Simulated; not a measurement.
## Single-point calculation of Co

Co (slab, 7 atoms in the cell), computed with DFT, PBEsol, plane waves, PAW, spin-polarised.

The structure derives from an entry of the Crystallography Open Database. Figures and captions count atoms from 1; the log counts them from 0 in places.

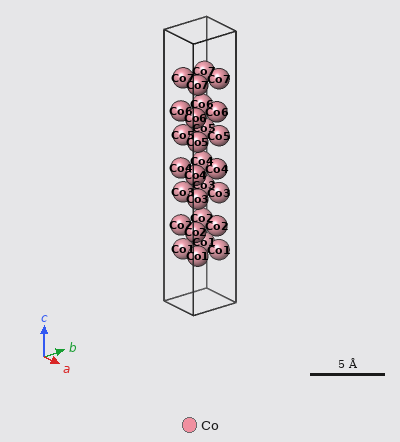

The input geometry (spheres-only view of the 2 × 2 repeat of the cell, with the vacuum cut short, seen slightly off an axis; atoms are numbered from 1 in the order of the input).

**The input**
```yaml
crystal:
  lattice:
    - [2.4564222521, 0.0, 0.0]
    - [-1.228211126, 2.1273240727, 0.0]
    - [0.0, 0.0, 26.9082406925]
  atoms:
    - { symbol: Co, position: [0.3333333333, 0.6666666667, 0.2787250228], spin: 1.8 }
    - { symbol: Co, position: [0.6666666667, 0.3333333333, 0.3524833485], spin: 1.8 }
    - { symbol: Co, position: [0.3333333333, 0.6666666667, 0.4262416743], spin: 1.8 }
    - { symbol: Co, position: [0.6666666667, 0.3333333333, 0.5], spin: 1.8 }
    - { symbol: Co, position: [0.3333333333, 0.6666666667, 0.5737583257], spin: 1.8 }
    - { symbol: Co, position: [0.6666666667, 0.3333333333, 0.6475166515], spin: 1.8 }
    - { symbol: Co, position: [0.3333333333, 0.6666666667, 0.7212749772], spin: 1.8 }
basis:
  ecutwfc: 420
  ecutrho_ratio: 8
kpoints:
  mp_grid: { grid: [15, 15, 1] }
hamiltonian:
  xc: pbesol
scf:
  occupations: { method: gaussian, width: 0.1 }
output:
  forces: true
  eigenvalues: true
  stress: true
magnetization:
  spin_polarized: true
efield:
  axis: 3
  dipole_correction: true
  ramp_width: 0.04
```

Machine: 1 thread of Intel Xeon (Sapphire Rapids), 32 GiB of memory available, shared host.

Command:
```bash
dft run input.yaml --threads 1 --pin off --max-ram 2560MiB --backend cpu --events-out ev --progress --plain --runs-dir out
```

**The program's output**
```
Engine: dft, x86_64-unknown-linux-gnu
Pseudopotentials: kind: paw
Pseudopotential: Co, paw, valence charge 17, recommended cutoff 420 eV (normal), Co.paw
Functional definition: PBEsol
  exchange = pbesol_x
  correlation = pbesol_c
Crystal: 7 atoms, lattice volume = 140.612 Å³
Basis set: ecut = 420 eV, 2687 PW (Γ), exchange–correlation on 48×48×512 points (8 copies of the dense FFT grid, shifted against one another)
Bands: 79, of which v1, the nominal top of the filled ones, is band 60 counted from 1 (59 counted from 0)
Symmetry: 6 space group operations
k-points: 27 of 225 (time reversal used)
Non-local potential: Co, projectors of the file, l = 0: 3, l = 1: 2, l = 2: 3, l = 3: 1
PAW form: soft (Blöchl's): semilocal exchange-correlation on the pseudo side does not see the compensation charge
PAW frozen core: Co, regenerated for the run's functional, and the local potential with it (the file was generated under x = pbe(κ = 0.804, μ = 0.2195149727645171), c = pbe(β = 0.06672455060314922))
PAW one-centre angular grid: Co, 590 points (default); XC on 64 Gauss nodes
Initial density: superposition of atomic densities (neutral atoms: chi_scale 0, normalization atom)
Starting moments: Σ|m| = 12.6 μB on 7 of 7 sites
Initial wavefunctions: pseudopotential atomic-orbital guess
Functional: x = pbesol(κ = 0.804, μ = 0.12345679012345678), c = pbesol(β = 0.046)
SCF iter   1: F=—  HF=-35647.361141 eV  |F-HF|=—  |Δ(HF+E_count)|=         —  Δρ=7.26e-2 (↑3.37e-2 ↓7.26e-2)  dr2=1.48e1  dr2_m=8.68e-1  M=11.926 μB ∫|m|=12.297 μB  β_m=1.00  ethr=3.10e-3  p=0.000 e·Å  D=2.39e-13 V/Å  ΔV_dip=-0.00 eV  dr2_dipole=1.37e-6  V_vac-E_F(+/−)=7.76/7.76 eV  ⟨swp⟩=9.4  Hψ=20364  notcnv=0  defer=97
Mixer restart at iter 1: flushing history
efield: sawtooth ramp at fractional position 0.9800 (placed from the atoms, in the widest stretch of the axis that holds none; the zero of the levels goes with the place), width 0.0400; the density the first Hamiltonian is built on has a dipole p = 0.000 e·Å; the dipole correction subtracts the counter field D = 2.39e-13 V/Å, which shifts the + side's vacuum level by -0.00 eV against the − side's; the planar-averaged density in the ramp window peaks in size at 5.6e-7 e/Å³
preconditioner: auto → LDOS  [metal: Δε(μ)=0.011 eV  Ē_g=7.926 eV  σ=0.100 eV  W_gap=0.06  n_scr=22 (ndim 8)  ℏωp=24.9 eV  f_vac=0.439  D(μ)=6.38/eV (n_scr^D=24)]
spin=Collinear: LDOS preconditioning applied to the charge; magnetization (m = ρ↑ − ρ↓) channel mixes plain (no charge-response kernel on spin).
SCF iter   2: F=—  HF=-35644.055822 eV  |F-HF|=—  |Δ(HF+E_count)|=    3.31e0  Δρ=1.98e-2 (↑1.98e-2 ↓7.72e-3)  dr2=6.60e-1  dr2_m=1.66e-1  M=11.897 μB ∫|m|=12.737 μB  β_m=0.31  ethr=3.10e-3  p=0.000 e·Å  D=3.64e-5 V/Å  ΔV_dip=-0.00 eV  dr2_dipole=5.31e-7  V_vac-E_F(+/−)=6.75/6.76 eV  ⟨swp⟩=3.5  Hψ=9502  notcnv=0  defer=390
density mixer auto → msr1: a metal under ldos (density of states about μ 3.04 of a free-electron gas's, 22 screened modes)
SCF iter   3: F=—  HF=-35646.224694 eV  |F-HF|=—  |Δ(HF+E_count)|=    2.17e0  Δρ=9.97e-3 (↑9.97e-3 ↓6.55e-3)  dr2=1.78e-1  dr2_m=6.80e-2  M=11.776 μB ∫|m|=12.678 μB  β_m=0.48  ethr=5.55e-4  p=0.000 e·Å  D=5.29e-5 V/Å  ΔV_dip=-0.00 eV  dr2_dipole=6.42e-7  V_vac-E_F(+/−)=6.29/6.29 eV  ⟨swp⟩=2.9  Hψ=7562  notcnv=0  defer=396
SCF iter   4: F=—  HF=-35648.745207 eV  |F-HF|=—  |Δ(HF+E_count)|=    2.52e0  Δρ=7.11e-3 (↑7.11e-3 ↓5.55e-3)  dr2=1.46e-1  dr2_m=1.21e-2  M=11.620 μB ∫|m|=12.583 μB  β_m=0.54  ethr=1.50e-4  p=0.000 e·Å  D=4.10e-5 V/Å  ΔV_dip=-0.00 eV  dr2_dipole=1.75e-7  V_vac-E_F(+/−)=5.57/5.57 eV  ⟨swp⟩=2.8  Hψ=8580  notcnv=0  defer=396
SCF iter   5: F=—  HF=-35649.153983 eV  |F-HF|=—  |Δ(HF+E_count)|=   4.09e-1  Δρ=3.96e-3 (↑3.96e-3 ↓3.72e-3)  dr2=5.68e-2  dr2_m=1.22e-3  M=11.567 μB ∫|m|=12.512 μB  β_m=0.67  ethr=1.22e-4  p=0.000 e·Å  D=1.96e-5 V/Å  ΔV_dip=-0.00 eV  dr2_dipole=3.37e-8  V_vac-E_F(+/−)=5.41/5.41 eV  ⟨swp⟩=2.2  Hψ=7370  notcnv=0  defer=394
SCF iter   6: F=—  HF=-35649.278660 eV  |F-HF|=—  |Δ(HF+E_count)|=   1.25e-1  Δρ=1.25e-3 (↑1.25e-3 ↓1.13e-3)  dr2=4.30e-3  dr2_m=3.45e-4  M=11.527 μB ∫|m|=12.476 μB  β_m=0.74  ethr=4.77e-5  p=0.000 e·Å  D=6.63e-6 V/Å  ΔV_dip=-0.00 eV  dr2_dipole=2.64e-9  V_vac-E_F(+/−)=5.27/5.27 eV  ⟨swp⟩=2.3  Hψ=8613  notcnv=0  defer=401
SCF iter   7: F=—  HF=-35649.288117 eV  |F-HF|=—  |Δ(HF+E_count)|=   9.46e-3  Δρ=8.56e-4 (↑8.56e-4 ↓7.14e-4)  dr2=3.65e-3  dr2_m=1.39e-4  M=11.508 μB ∫|m|=12.468 μB  β_m=0.61  ethr=3.62e-6  p=-0.000 e·Å  D=-2.00e-7 V/Å  ΔV_dip=0.00 eV  dr2_dipole=4.90e-10  V_vac-E_F(+/−)=5.21/5.21 eV  ⟨swp⟩=2.9  Hψ=8668  notcnv=0  defer=402
SCF iter   8: F=—  HF=-35649.287003 eV  |F-HF|=—  |Δ(HF+E_count)|=   1.11e-3  Δρ=2.35e-4 (↑1.40e-4 ↓2.35e-4)  dr2=2.08e-4  dr2_m=2.21e-5  M=11.505 μB ∫|m|=12.469 μB  β_m=0.64  ethr=3.06e-6  p=-0.000 e·Å  D=-9.87e-7 V/Å  ΔV_dip=0.00 eV  dr2_dipole=1.06e-9  V_vac-E_F(+/−)=5.18/5.18 eV  ⟨swp⟩=2.2  Hψ=6333  notcnv=0  defer=402
SCF iter   9: F=—  HF=-35649.287128 eV  |F-HF|=—  |Δ(HF+E_count)|=   1.25e-4  Δρ=1.86e-4 (↑1.61e-4 ↓1.86e-4)  dr2=8.88e-5  dr2_m=6.10e-6  M=11.505 μB ∫|m|=12.472 μB  β_m=0.66  ethr=1.75e-7  p=-0.000 e·Å  D=-2.09e-7 V/Å  ΔV_dip=0.00 eV  dr2_dipole=1.72e-10  V_vac-E_F(+/−)=5.16/5.16 eV  ⟨swp⟩=2.9  Hψ=7463  notcnv=0  defer=402
SCF iter  10: F=—  HF=-35649.287253 eV  |F-HF|=—  |Δ(HF+E_count)|=   1.26e-4  Δρ=1.08e-4 (↑4.94e-5 ↓1.08e-4)  dr2=2.27e-5  dr2_m=1.86e-6  M=11.506 μB ∫|m|=12.474 μB  β_m=0.70  ethr=7.46e-8  p=-0.000 e·Å  D=-1.76e-7 V/Å  ΔV_dip=0.00 eV  dr2_dipole=2.42e-10  V_vac-E_F(+/−)=5.17/5.17 eV  ⟨swp⟩=2.4  Hψ=6549  notcnv=0  defer=402
SCF iter  11: F=—  HF=-35649.287281 eV  |F-HF|=—  |Δ(HF+E_count)|=   2.78e-5  Δρ=2.77e-5 (↑2.77e-5 ↓1.68e-5)  dr2=1.51e-6  dr2_m=1.60e-7  M=11.507 μB ∫|m|=12.475 μB  β_m=0.64  ethr=1.91e-8  p=0.000 e·Å  D=2.03e-7 V/Å  ΔV_dip=-0.00 eV  dr2_dipole=8.01e-11  V_vac-E_F(+/−)=5.16/5.16 eV  ⟨swp⟩=2.4  Hψ=7493  notcnv=0  defer=402
SCF iter  12: F=—  HF=-35649.287281 eV  |F-HF|=—  |Δ(HF+E_count)|=   9.62e-8  Δρ=8.88e-6 (↑3.92e-6 ↓8.88e-6)  dr2=7.54e-8  dr2_m=3.55e-8  M=11.507 μB ∫|m|=12.475 μB  β_m=0.66  ethr=1.27e-9  p=0.000 e·Å  D=2.40e-8 V/Å  ΔV_dip=-0.00 eV  dr2_dipole=3.39e-11  V_vac-E_F(+/−)=5.16/5.16 eV  ⟨swp⟩=3.0  Hψ=7828  notcnv=0  defer=402
SCF iter  13: F=—  HF=-35649.287281 eV  |F-HF|=—  |Δ(HF+E_count)|=   7.50e-8  Δρ=3.97e-6 (↑3.97e-6 ↓2.96e-6)  dr2=3.32e-8  dr2_m=4.26e-9  M=11.507 μB ∫|m|=12.475 μB  β_m=0.83  ethr=6.34e-11  p=0.000 e·Å  D=1.02e-7 V/Å  ΔV_dip=-0.00 eV  dr2_dipole=1.52e-10  V_vac-E_F(+/−)=5.16/5.16 eV  ⟨swp⟩=2.3  Hψ=6957  notcnv=0  defer=402
SCF iter  14: F=-35649.287281 eV  HF=-35649.287281 eV  |F-HF|=5.89e-8  |Δ(HF+E_count)|=   6.05e-8  Δρ=4.15e-6 (↑1.52e-6 ↓4.15e-6)  dr2=6.16e-8  dr2_m=3.07e-9  M=11.507 μB ∫|m|=12.475 μB  ethr=2.79e-11  p=-0.000 e·Å  D=-1.70e-7 V/Å  ΔV_dip=0.00 eV  dr2_dipole=2.30e-10  V_vac-E_F(+/−)=5.16/5.16 eV  ⟨swp⟩=11.3  Hψ=22865  notcnv=0
SCF 1 converged in 14 iterations: F = -35649.287281 eV  dr2 = 6.16e-8
  greatest PAW one-centre occupation: 1.002 electrons in one spin orbital (limit 2), on the Co atom at site 0 (counted from 0), in its partial waves of l = 1
```

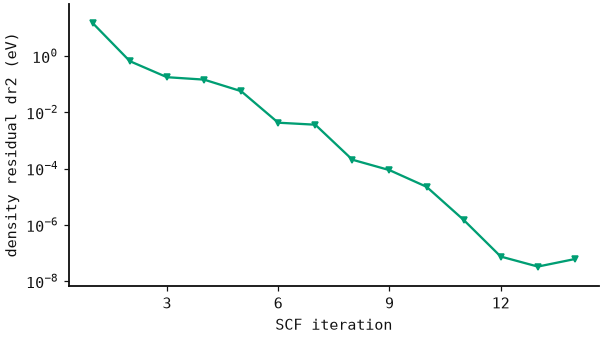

Convergence of the self-consistent field: density residual dr2 against the SCF iteration. The residual falls almost steadily, with no more than small rises.

```
SCF converged after 14 iterations
Magnetization: 11.5069 μB (65.2535 up, 53.7465 down)
Absolute magnetization: 12.4791 μB (∫|ρ↑−ρ↓|, with the PAW one-centre terms)
Spin contamination: 0.1903 ħ² per cell (⟨S²⟩ above its minimum at these occupations)
Per-site moments (μB) at R_I (Å): [(1.7790858648268615, 1.0062292830165827), (1.703743276855416, 1.0062292830165827), (1.648785500791872, 1.0062292830165827), (1.662873170424156, 1.0062292830165818), (1.648784146894701, 1.0062292830165818), (1.7037405157001984, 1.0062292830165818), (1.7790838661137842, 1.0062292830165818)]
Free energy (F): -35649.287281 eV
Harris-Foulkes:  -35649.287281 eV  (|F-HF|=5.89e-8)
Internal energy: -35649.258058 eV  (E = F + TS)
E sigma→0 (E₀):  -35649.272670 eV
Entropy (-TS):   -0.029223 eV (-4.175 meV/atom)
Fermi energy:    7.680797 eV
Dipole field:    D = -0.000025 V/Å  (p = -0.000019 e·Å, saw-weighted, corrected)
Work function:   Φ+ = 5.1632 eV   Φ− = 5.1625 eV
Levels:          The Fermi level and band energies are counted from a zero that moves with the ramp; work functions are not
--- Per-component energies (eV) ---
  E_band       = -3008.359790
  E_kinetic    = 3180.283080
  E_local      = -280847.927931  (includes V_loc(G=0)·N_el)
  E_nonlocal   = 3193.120733
  E_hartree    = 138155.506342
  E_xc         = -1103.765411
  E_vxc        = -1430.907883  (∫ρ·V_xc dr)
  E_paw        = -10380.901747  (= ΣΔE_a)
  E_vpaw       = -3414.019537  (= ΣTr[D̂ρ^β])
  E_aug_tail   = -0.000008  (compensation charges beyond the density's cutoff)
  E_efield     = 0.000000  (sawtooth field / dipole correction)
  E_vefield    = 0.000000  (∫n·V_field dr)
  E_ewald      = 112153.107949
  E_core_change = 1.318935  (= ΣΔE_core)
  E_smearing   = -0.029223  (= −TS)
  E_closure    = 0.000000  (closes the sum)
  Σ components = -35649.287281   (vs F -35649.287281, Δ=0.00e0)
--- Forces (eV/Å), atoms counted from 1 ---
  atom   1  Co     0.00000000     0.00000000     0.33752308
  atom   2  Co     0.00000000    -0.00000000    -0.45156381
  atom   3  Co    -0.00000000     0.00000000     0.14876122
  atom   4  Co     0.00000000    -0.00000000    -0.00000610
  atom   5  Co    -0.00000000     0.00000000    -0.14876359
  atom   6  Co     0.00000000    -0.00000000     0.45157282
  atom   7  Co    -0.00000000    -0.00000000    -0.33751675
  max |Σ_I F_I| component: 6.89e-6 eV/Å
--- Stress (GPa, compression-positive) ---
       -2.105237       0.000000       0.000000
        0.000000      -2.105237       0.000000
        0.000000       0.000000      -1.165986
  P = ⅓ Tr σ = -1.7922 GPa (-17.922 kbar)
--- Band table (eV; the first three rows and the last of 54) ---
  k-point 0 ↑: bands = ["-88.1345", "-88.1342", "-88.0740", "-88.0399", "-88.0350", "-88.0325", "-88.0206", "-51.6775", "-51.6632", "-51.5650", "-51.4772", "-51.4374", "-51.3601", "-51.3531", "-51.3531", "-51.3528", "-51.3528", "-51.3051", "-51.3051", "-51.2828", "-51.2795", "-51.2795", "-51.2645", "-51.2645", "-51.2407", "-51.2407", "-51.2407", "-51.2407", "-1.4873", "-0.9688", "-0.1232", "0.8779", "1.7330", "2.1464", "2.2504", "4.6963", "4.6969", "4.8211", "4.9162", "4.9162", "4.9309", "4.9309", "4.9537", "4.9810", "4.9810", "5.0400", "5.0400", "5.0574", "5.1813", "5.1813", "5.2827", "5.2827", "5.3503", "5.3503", "5.8332", "5.8332", "6.0336", "6.0399", "6.0399", "6.3238", "6.3238", "6.5958", "6.5958", "6.7520", "6.7520", "6.8557", "6.8557", "6.9332", "6.9332", "7.2610", "7.6553", "12.5055", "12.7842", "13.7646", "15.1206", "15.3614", "17.2660", "17.5919", "20.0022"]
  k-point 1 ↑: bands = ["-88.1324", "-88.1321", "-88.0718", "-88.0380", "-88.0332", "-88.0309", "-88.0193", "-51.6729", "-51.6595", "-51.5631", "-51.4784", "-51.4397", "-51.3675", "-51.3637", "-51.3598", "-51.3564", "-51.3561", "-51.3150", "-51.3086", "-51.2945", "-51.2823", "-51.2801", "-51.2751", "-51.2667", "-51.2523", "-51.2519", "-51.2435", "-51.2435", "-1.3269", "-0.8127", "0.0263", "1.0200", "1.8683", "2.2674", "2.3565", "4.5907", "4.6549", "4.7747", "4.7907", "4.8212", "4.8970", "4.9108", "4.9825", "4.9945", "5.0213", "5.0538", "5.1045", "5.1067", "5.1868", "5.2466", "5.2567", "5.3082", "5.3464", "5.4201", "5.6906", "5.7961", "5.8405", "5.9944", "6.0155", "6.2681", "6.3061", "6.3607", "6.5051", "6.5861", "6.7532", "6.8012", "6.8664", "6.9515", "7.1949", "7.8858", "8.3587", "12.6484", "12.9311", "13.8913", "15.2514", "15.4391", "17.4003", "17.6995", "20.1390"]
  k-point 2 ↑: bands = ["-88.1264", "-88.1262", "-88.0654", "-88.0328", "-88.0283", "-88.0263", "-88.0156", "-51.6597", "-51.6492", "-51.5584", "-51.4850", "-51.4487", "-51.3932", "-51.3917", "-51.3775", "-51.3657", "-51.3653", "-51.3405", "-51.3234", "-51.3183", "-51.3028", "-51.2918", "-51.2901", "-51.2838", "-51.2769", "-51.2731", "-51.2514", "-51.2514", "-0.8576", "-0.3587", "0.4557", "1.4195", "2.2438", "2.6001", "2.6434", "4.3616", "4.3731", "4.5885", "4.6318", "4.6381", "4.7298", "4.7818", "4.9291", "5.0041", "5.0886", "5.1616", "5.1641", "5.2332", "5.2543", "5.2784", "5.3089", "5.3628", "5.4316", "5.4982", "5.6193", "5.6449", "5.7441", "5.7505", "5.9769", "5.9998", "6.2359", "6.2702", "6.5630", "6.5865", "6.7547", "6.8913", "6.9950", "7.1087", "7.8505", "8.8091", "9.4934", "13.0723", "13.3711", "14.2609", "15.6425", "15.6943", "17.8036", "18.0293", "20.5472"]
  k-point 26 ↓: bands = ["-86.0076", "-86.0076", "-85.9880", "-85.9880", "-85.9860", "-85.8612", "-85.8612", "-49.6073", "-49.6069", "-49.5869", "-49.5835", "-49.5768", "-49.5716", "-49.5461", "-49.5410", "-49.5056", "-49.4965", "-49.4744", "-49.4716", "-49.4184", "-49.4010", "-49.4009", "-49.3933", "-49.3755", "-49.3662", "-49.3573", "-49.2886", "-49.2882", "4.4948", "4.6438", "4.6643", "4.6779", "4.7771", "4.8195", "4.8318", "4.8425", "4.8854", "4.9059", "4.9082", "5.2958", "5.3236", "5.8811", "5.9344", "6.0139", "6.1187", "6.1372", "6.4810", "6.4823", "6.6430", "6.6442", "7.3217", "7.3285", "7.4809", "7.8402", "8.2962", "8.5063", "8.5123", "8.6836", "8.6837", "8.7319", "8.7404", "8.8104", "8.8195", "13.3594", "13.9419", "14.0249", "14.0335", "14.1007", "14.1548", "14.2074", "14.6371", "14.6481", "14.8001", "15.8288", "16.9861", "17.6844", "17.7408", "18.2735", "18.6805"]
```

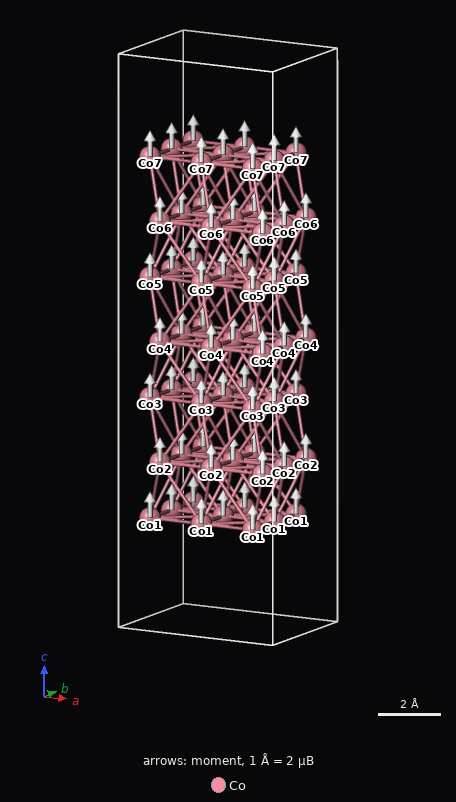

Magnetic moments of the sites as white arrows (ball-and-stick view of the 3 × 3 repeat of the cell, with the vacuum cut short, seen slightly off an axis; atoms are numbered from 1 in the order of the input); small moments hardly show. The run is collinear, so the axis drawn is arbitrary. Site moments: Co1, Co7 (1.78 μB); Co2, Co6 (1.70 μB); Co4 (1.66 μB); Co3, Co5 (1.65 μB). They are counted near the atoms and needn't add up to the moment of the cell.

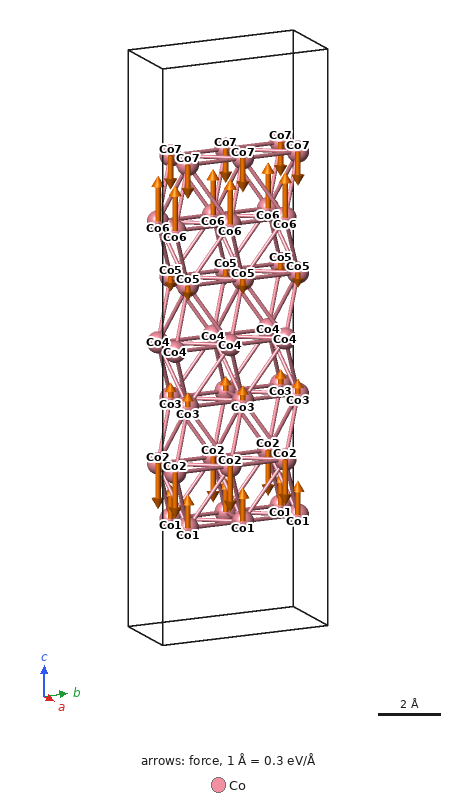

Forces on the atoms as orange arrows (ball-and-stick view of the 2 × 3 repeat of the cell, with the vacuum cut short, seen slightly off an axis; atoms are numbered from 1 in the order of the input). The largest act on Co2, Co6 (0.45 eV/Å); Co1, Co7 (0.34 eV/Å); Co3, Co5 (0.15 eV/Å). The geometry is not a stationary point of this energy.

**Summary**

| quantity | value |
| --- | --- |
| outcome | converged |
| electrons treated | 119 |
| free energy | −35649.2873 eV |
| Fermi energy | 7.681 eV |
| gap on the k-point mesh | none (metallic) |
| net moment of the cell | 11.51 μB |
| integrated absolute moment | 12.48 μB |
| largest force (length of the vector) | 0.452 eV/Å |
| wall time | 82 s |
| peak memory | 0.84 GiB |

**Notes**

Settings chosen away from the usual ones: basis.ecutrho_ratio set to 8.
